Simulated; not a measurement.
# Relaxation around K on the Mg site in MgF₂

K on the Mg site in MgF₂, a crystal with space group P4₂/mnm: charge state −1, in a supercell of 72 atoms. The atoms were relaxed with PBEsol.

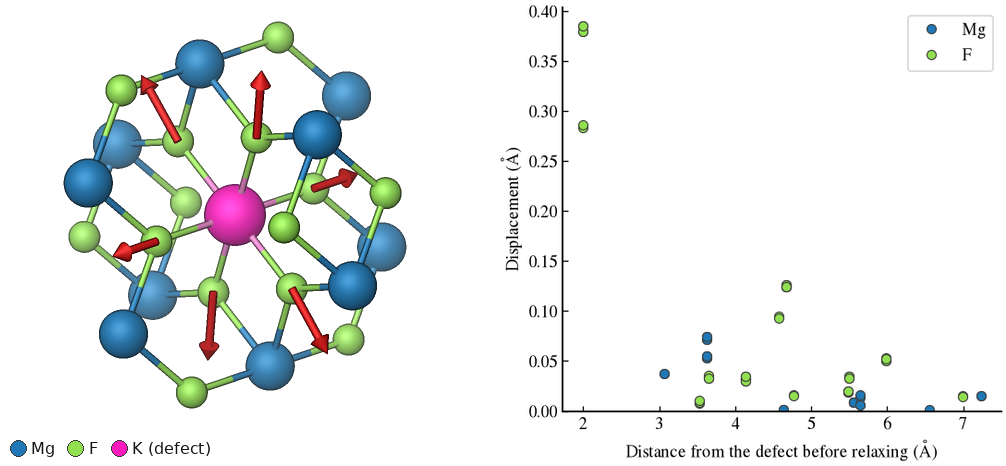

Left: the surroundings of the defect before relaxing, with arrows 4 times as long as the displacements. Right: how far each other atom moves.

The nearest neighbours of the K atom are six F. Their distance from it grows from 2.00 to 2.34 Å on average. They don't all do so alike: afterwards they lie between 2.28 and 2.38 Å away. The largest displacement of another atom is 0.38 Å; beyond 4.6 Å, half the shortest distance between a defect and its periodic image, no atom moves by more than 0.13 Å.

Cost of the run (relaxation of atoms, PBEsol, KMg23F48, 72 atoms, charge -1, k-mesh 1×1×1, cutoff 420 eV): 76 s of wall time on 4 threads of AMD EPYC 7R13 (Zen 3), shared host.
